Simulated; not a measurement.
# AlP+ (doublet): trial inputs and their diagnosis at distance Al1–P2 = 2.575 Å

2 inputs are run for AlP+ (doublet) as typed; the log has to tell whether the result can be used and what must change.

Computed with an electronic-structure code, Gaussian basis. Level: the settings change from run to run.

22 further runs of the same task are left out: 8 for a known fault of the program, 1 for a mislabelled method, 9 that didn't finish, 4 set aside as unsound or not needed.

### Step 1. The system

The geometry derives from a PBE0/def2-TZVP stationary point (not a proven minimum). One bond is set to the value named and the two fragments are kept rigid.

2 atoms, charge 1, spin multiplicity 2.

Atoms are counted from 1 here; the program's logs count them from 0.

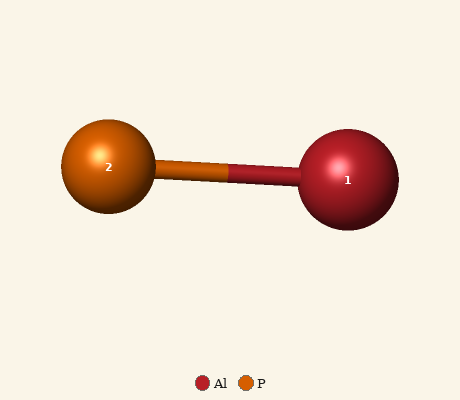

The structure; aluminium red, phosphorus orange; atoms are numbered from 1 in the order of the file.

### Step 2. Try 1

The input, in.yaml:

```yaml
crystal:
  periodic: [false, false, false]
  atoms:
    - {symbol: Al, position_ang: [0.000000, 0.000000, 0.000000]}
    - {symbol: P, position_ang: [0.000000, 0.000000, 2.575000]}
basis:
  gaussian: {orbitals: 6-31G}
total_charge: 1
magnetization: {spin_polarized: false, initial_magnetization: 1}
hamiltonian: {xc: pbe}
correlation: {method: fic_mrcisd_q, electrons: outside_noble_gas, active_space: {window: {electrons: 3, orbitals: 3}}}
```

Started as:

```console
$ dft run in.yaml --threads 1 --pin off --events-out ev --progress --plain --max-ram 2393MiB
```

Standard output:

```text
Error: invalid value for `correlation.active_space`: it starts from restricted Hartree–Fock orbitals; set hamiltonian.xc: hf without magnetization.spin_polarized
```

Run time: 0.03 s. Hardware: 1 thread of Arm Neoverse V1, shared host.

**Diagnosis.** The run was refused. An active space is asked on a functional's orbitals. Cure: start from Hartree-Fock.

### Step 3. Try 2

The input, in.yaml:

```yaml
crystal:
  periodic: [false, false, false]
  atoms:
    - {symbol: Al, position_ang: [0.300000, 0.300000, 2.575000]}
    - {symbol: P, position_ang: [0.000000, 0.000000, 2.575000]}
basis:
  gaussian: {orbitals: 6-31G}
total_charge: 1
magnetization: {spin_polarized: false, initial_magnetization: 1}
correlation: {method: fic_mrcisd_q_relaxed, electrons: valence, active_space: {window: {electrons: 5, orbitals: 7}, states: [{multiplicity: 2, weights: [1, 1, 1]}], root: 0}}
scf: {lower_state_search: full}
```

Launched as before.

Standard output:

```text
Functional definition: HF
  name "HF"
  cite "Fock, Z. Phys. 61, 126 (1930) doi:10.1007/BF01340294"
  parent pbe
  exchange = exact_x
  correlation = 0
490 factors; integrals over basis functions are off by at most 4.2e-8 eV
mean field evaluation 1: about -14846.6181 eV, gradient 7.4e1 eV
mean field evaluation 2: about -14847.2739 eV, gradient 7.4e1 eV
mean field evaluation 4: about -14861.4990 eV, gradient 5.5e0 eV
mean field evaluation 8: about -14862.1047 eV, gradient 4.9e-1 eV
mean field evaluation 16: about -14857.0300 eV, gradient 6.6e0 eV
mean field evaluation 32: about -14860.6275 eV, gradient 3.7e0 eV
mean field evaluation 64: about -14862.1005 eV, gradient 6.1e-6 eV
mean field evaluation 96: about -14862.0990 eV, gradient 3.9e-1 eV
mean field evaluation 128: about -14860.8399 eV, gradient 2.9e0 eV
a density is far from that of the atoms, so the factors are made again for it
525 factors; integrals over basis functions are off by at most 2.3e-8 eV
mean field evaluation 160: about -14862.1002 eV, gradient 2.7e-1 eV
mean field evaluation 192: about -14862.1005 eV, gradient 1.4e-4 eV
mean field evaluation 224: about -14860.8721 eV, gradient 5.2e-1 eV
mean field evaluation 256: about -14858.3553 eV, gradient 1.5e1 eV
mean field evaluation 288: about -14862.1005 eV, gradient 5.3e-3 eV
mean field -14862.10047134 eV, -546.1721184284 hartree, gradient 8.9e-7 eV, S^2 0.750000; 8 other end points of the search recorded, 0 dependent functions left out
reference -14862.10047134 eV, -546.1721184284 hartree; 14, 13 occupied and 12, 13 virtual orbitals, 525 factors
state -14862.95013387 eV, -546.2033429502 hartree
state -14857.96985100 eV, -546.0203209306 hartree
state -14852.70005150 eV, -545.8266593711 hartree
contracted CI cycle   1: correlation -0.00000000 eV, -0.0000000000 hartree, residual 6.13e0 eV
contracted CI cycle   2: correlation -0.74947190 eV, -0.0275425844 hartree, residual 1.48e0 eV
contracted CI cycle   3: correlation -0.80081999 eV, -0.0294295917 hartree, residual 5.14e-1 eV
contracted CI cycle   4: correlation -0.80568810 eV, -0.0296084914 hartree, residual 2.07e-1 eV
contracted CI cycle   5: correlation -0.80649816 eV, -0.0296382607 hartree, residual 8.18e-2 eV
contracted CI cycle   6: correlation -0.80662239 eV, -0.0296428262 hartree, residual 3.66e-2 eV
contracted CI cycle   7: correlation -0.80664665 eV, -0.0296437175 hartree, residual 1.49e-2 eV
contracted CI cycle   8: correlation -0.80665122 eV, -0.0296438854 hartree, residual 6.35e-3 eV
contracted CI cycle   9: correlation -0.80665198 eV, -0.0296439135 hartree, residual 2.29e-3 eV
contracted CI cycle  10: correlation -0.80665207 eV, -0.0296439167 hartree, residual 9.22e-4 eV
state -14862.95013387 eV, -546.2033429502 hartree; corrected -14863.77306372 eV, -546.2335850645 hartree
contracted CI cycle   1: correlation 0.00000000 eV, 0.0000000000 hartree, residual 5.43e0 eV
contracted CI cycle   2: correlation -0.59750107 eV, -0.0219577592 hartree, residual 1.20e0 eV
contracted CI cycle   3: correlation -0.63298183 eV, -0.0232616532 hartree, residual 5.07e-1 eV
contracted CI cycle   4: correlation -0.63314101 eV, -0.0232675029 hartree, residual 3.84e-1 eV
contracted CI cycle   5: correlation -0.63301239 eV, -0.0232627764 hartree, residual 4.95e-1 eV
contracted CI cycle   6: correlation -0.63692867 eV, -0.0234066967 hartree, residual 1.90e-1 eV
contracted CI cycle   7: correlation -0.63760708 eV, -0.0234316282 hartree, residual 9.11e-2 eV
contracted CI cycle   8: correlation -0.63780142 eV, -0.0234387699 hartree, residual 5.11e-2 eV
contracted CI cycle   9: correlation -0.63784745 eV, -0.0234404613 hartree, residual 2.39e-2 eV
contracted CI cycle  10: correlation -0.63784089 eV, -0.0234402205 hartree, residual 2.46e-2 eV
contracted CI cycle  11: correlation -0.63785105 eV, -0.0234405937 hartree, residual 1.87e-2 eV
contracted CI cycle  12: correlation -0.63785799 eV, -0.0234408490 hartree, residual 8.51e-3 eV
contracted CI cycle  13: correlation -0.63785927 eV, -0.0234408958 hartree, residual 3.81e-3 eV
contracted CI cycle  14: correlation -0.63785970 eV, -0.0234409116 hartree, residual 3.55e-3 eV
contracted CI cycle  15: correlation -0.63785982 eV, -0.0234409160 hartree, residual 9.63e-3 eV
contracted CI cycle  16: correlation -0.63785957 eV, -0.0234409070 hartree, residual 1.28e-3 eV
state -14857.96985100 eV, -546.0203209306 hartree; corrected -14858.61904976 eV, -546.0441785449 hartree
contracted CI cycle   1: correlation 0.00000000 eV, 0.0000000000 hartree, residual 6.18e0 eV
contracted CI cycle   2: correlation -0.81411717 eV, -0.0299182543 hartree, residual 1.50e0 eV
contracted CI cycle   3: correlation -0.88642177 eV, -0.0325753992 hartree, residual 1.99e0 eV
contracted CI cycle   4: correlation -0.79999745 eV, -0.0293993640 hartree, residual 1.98e0 eV
contracted CI cycle   5: correlation -0.86910013 eV, -0.0319388408 hartree, residual 6.98e-1 eV
contracted CI cycle   6: correlation -0.87945737 eV, -0.0323194623 hartree, residual 3.21e-1 eV
contracted CI cycle   7: correlation -0.88223443 eV, -0.0324215174 hartree, residual 2.16e-1 eV
contracted CI cycle   8: correlation -0.88320055 eV, -0.0324570214 hartree, residual 2.96e-1 eV
contracted CI cycle   9: correlation -0.88205067 eV, -0.0324147641 hartree, residual 2.61e-1 eV
contracted CI cycle  10: correlation -0.88347359 eV, -0.0324670557 hartree, residual 1.33e-1 eV
contracted CI cycle  11: correlation -0.88398850 eV, -0.0324859782 hartree, residual 1.03e-1 eV
contracted CI cycle  12: correlation -0.88409204 eV, -0.0324897832 hartree, residual 8.96e-2 eV
contracted CI cycle  13: correlation -0.88414006 eV, -0.0324915480 hartree, residual 6.66e-2 eV
contracted CI cycle  14: correlation -0.88413826 eV, -0.0324914818 hartree, residual 7.02e-2 eV
contracted CI cycle  15: correlation -0.88412037 eV, -0.0324908242 hartree, residual 4.05e-2 eV
contracted CI cycle  16: correlation -0.88414209 eV, -0.0324916225 hartree, residual 4.95e-2 eV
contracted CI cycle  17: correlation -0.88415730 eV, -0.0324921813 hartree, residual 4.13e-2 eV
contracted CI cycle  18: correlation -0.88417842 eV, -0.0324929578 hartree, residual 1.36e-2 eV
contracted CI cycle  19: correlation -0.88414609 eV, -0.0324917694 hartree, residual 1.27e-1 eV
contracted CI cycle  20: correlation -0.88418133 eV, -0.0324930646 hartree, residual 8.27e-3 eV
contracted CI cycle  21: correlation -0.88418221 eV, -0.0324930970 hartree, residual 6.78e-3 eV
contracted CI cycle  22: correlation -0.88418318 eV, -0.0324931324 hartree, residual 3.31e-3 eV
contracted CI cycle  23: correlation -0.88418345 eV, -0.0324931426 hartree, residual 2.01e-3 eV
contracted CI cycle  24: correlation -0.88418334 eV, -0.0324931383 hartree, residual 3.92e-3 eV
contracted CI cycle  25: correlation -0.88418345 eV, -0.0324931426 hartree, residual 1.61e-3 eV
contracted CI cycle  26: correlation -0.88418352 eV, -0.0324931451 hartree, residual 1.01e-3 eV
state -14852.70005150 eV, -545.8266593711 hartree; corrected -14853.60885377 eV, -545.8600572382 hartree
state -14863.03543755 eV, -546.2064778026 hartree
state -14857.92858052 eV, -546.0188042686 hartree
state -14852.29045236 eV, -545.8116068800 hartree
contracted CI cycle   1: correlation 0.00000000 eV, 0.0000000000 hartree, residual 6.31e0 eV
contracted CI cycle   2: correlation -0.69189605 eV, -0.0254267110 hartree, residual 1.24e0 eV
contracted CI cycle   3: correlation -0.72437946 eV, -0.0266204542 hartree, residual 4.93e-1 eV
contracted CI cycle   4: correlation -0.72983164 eV, -0.0268208180 hartree, residual 2.44e-1 eV
contracted CI cycle   5: correlation -0.73125415 eV, -0.0268730945 hartree, residual 1.00e-1 eV
contracted CI cycle   6: correlation -0.73152254 eV, -0.0268829575 hartree, residual 4.37e-2 eV
contracted CI cycle   7: correlation -0.73157561 eV, -0.0268849079 hartree, residual 1.99e-2 eV
contracted CI cycle   8: correlation -0.73158618 eV, -0.0268852962 hartree, residual 9.27e-3 eV
contracted CI cycle   9: correlation -0.73158824 eV, -0.0268853718 hartree, residual 4.17e-3 eV
contracted CI cycle  10: correlation -0.73158858 eV, -0.0268853843 hartree, residual 1.55e-3 eV
contracted CI cycle  11: correlation -0.73158862 eV, -0.0268853859 hartree, residual 7.43e-4 eV
state -14863.03543755 eV, -546.2064778026 hartree; corrected -14863.77918880 eV, -546.2338101571 hartree
contracted CI cycle   1: correlation 0.00000000 eV, 0.0000000000 hartree, residual 5.96e0 eV
contracted CI cycle   2: correlation -0.64562874 eV, -0.0237264186 hartree, residual 1.32e0 eV
contracted CI cycle   3: correlation -0.68653112 eV, -0.0252295532 hartree, residual 5.16e-1 eV
contracted CI cycle   4: correlation -0.68624189 eV, -0.0252189244 hartree, residual 4.96e-1 eV
contracted CI cycle   5: correlation -0.68794277 eV, -0.0252814307 hartree, residual 5.17e-1 eV
contracted CI cycle   6: correlation -0.69317862 eV, -0.0254738443 hartree, residual 2.10e-1 eV
contracted CI cycle   7: correlation -0.69427600 eV, -0.0255141726 hartree, residual 9.72e-2 eV
contracted CI cycle   8: correlation -0.69454037 eV, -0.0255238879 hartree, residual 4.27e-2 eV
contracted CI cycle   9: correlation -0.69457902 eV, -0.0255253082 hartree, residual 1.92e-2 eV
contracted CI cycle  10: correlation -0.69457902 eV, -0.0255253081 hartree, residual 1.94e-2 eV
contracted CI cycle  11: correlation -0.69458015 eV, -0.0255253498 hartree, residual 2.20e-2 eV
contracted CI cycle  12: correlation -0.69458728 eV, -0.0255256117 hartree, residual 6.83e-3 eV
contracted CI cycle  13: correlation -0.69458838 eV, -0.0255256522 hartree, residual 2.90e-3 eV
contracted CI cycle  14: correlation -0.69458857 eV, -0.0255256592 hartree, residual 1.38e-3 eV
state -14857.92858052 eV, -546.0188042686 hartree; corrected -14858.63594292 eV, -546.0447993572 hartree
contracted CI cycle   1: correlation -0.00000000 eV, -0.0000000000 hartree, residual 5.87e0 eV
contracted CI cycle   2: correlation -0.59926598 eV, -0.0220226186 hartree, residual 1.25e0 eV
contracted CI cycle   3: correlation -0.64349351 eV, -0.0236479504 hartree, residual 7.55e-1 eV
contracted CI cycle   4: correlation -0.65978993 eV, -0.0242468328 hartree, residual 4.18e-1 eV
contracted CI cycle   5: correlation -0.66458993 eV, -0.0244232294 hartree, residual 2.58e-1 eV
contracted CI cycle   6: correlation -0.66710674 eV, -0.0245157206 hartree, residual 1.93e-1 eV
contracted CI cycle   7: correlation -0.66813450 eV, -0.0245534900 hartree, residual 1.07e-1 eV
contracted CI cycle   8: correlation -0.66857129 eV, -0.0245695417 hartree, residual 6.92e-2 eV
contracted CI cycle   9: correlation -0.66874890 eV, -0.0245760687 hartree, residual 4.11e-2 eV
contracted CI cycle  10: correlation -0.66879600 eV, -0.0245777995 hartree, residual 1.99e-2 eV
contracted CI cycle  11: correlation -0.66880575 eV, -0.0245781580 hartree, residual 8.52e-3 eV
contracted CI cycle  12: correlation -0.66880737 eV, -0.0245782176 hartree, residual 4.63e-3 eV
contracted CI cycle  13: correlation -0.66880793 eV, -0.0245782380 hartree, residual 2.61e-3 eV
contracted CI cycle  14: correlation -0.66880812 eV, -0.0245782450 hartree, residual 1.35e-3 eV
state -14852.29045236 eV, -545.8116068800 hartree; corrected -14852.97389949 eV, -545.8367230988 hartree
state -14862.95013387 eV, -546.2033429502 hartree; corrected -14863.77306372 eV, -546.2335850645 hartree
state -14857.96985100 eV, -546.0203209306 hartree; corrected -14858.61904976 eV, -546.0441785449 hartree
state -14852.70005150 eV, -545.8266593711 hartree; corrected -14853.60885377 eV, -545.8600572382 hartree
2 active orbitals were swapped for others, from the solution at -14857.75149014 eV, -546.0122963170 hartree to that at -14857.87334546 eV, -546.0167744173 hartree; typed "places" are swapped only where nearly empty or full, and so, without "given_window_search", are "orbital_numbers", "shells" and a window whose orbitals a file names under [Active]
Total energy: -14863.77306372 eV, -546.2335850645 hartree
```

It took 18 s on 1 thread of Arm Neoverse V1, shared host.

What is wrong: The run converged, which proves nothing about the input. One atom lies on top of another. The shortest distance is 0.42 Å, against 2.58 Å in the geometry of step 1. Its energy belongs to another geometry. To mend it, restore its position.

### Step 4. How the runs ended

```
try                         level      ended                                                cause    time
  1           MRCISD+Q(3,3)/6-31G    refused  an active space is asked on a functional's orbitals  0.03 s
  2  MRCISD+Q(relaxed)(5,7)/6-31G  converged                      one atom lies on top of another    18 s
```

1 refused, 1 converged. The input that converges on a wrong geometry or spin is the dangerous one: no error points at it, so geometry and ⟨S²⟩ have to be checked.
